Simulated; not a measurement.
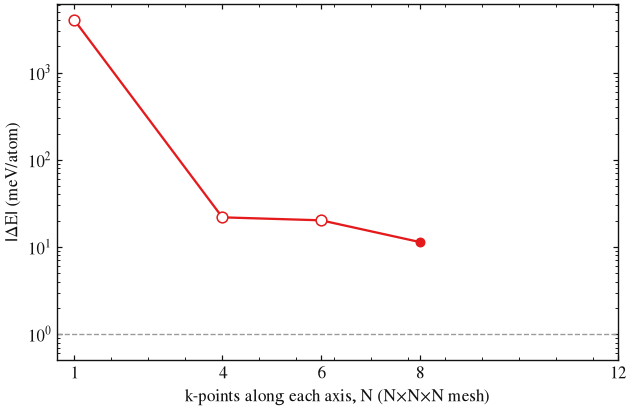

One cell, run at 5 values of the k-point mesh.
The run: CdAg (P1, 2 atoms in the cell), by DFT PBE, scalar-relativistic, plane waves, PAW; cutoff 420 eV, Gaussian smearing of 0.1 eV.
ΔE is the free energy less its value at the densest setting, 12×12×12.
Dashed lines or grey bands mark the tolerance: 1 meV/atom.
On logarithmic panels, open markers lie below the reference value and filled ones above.
The atoms sit off their equilibrium sites.

> What is enough for the free energy to 1 meV/atom?

The free energy at the last setting but one, 8×8×8, is still more than 1 meV/atom from the densest setting's value, so the scan doesn't show it converged. It is off by 4000 meV/atom at 1×1×1, 20 meV/atom at 6×6×6 and 11 meV/atom at 8×8×8 (on both sides of it). The system is metallic at this level, and the Fermi surface makes the k-point sum converge slowly and unevenly.

Timing: 5 timed runs behind this (PBE single point; inputs of 2 atoms) took 0.92 to 30 s of wall time each (median 4.8 s), on 2 threads (processor not recorded). The program was a development build.
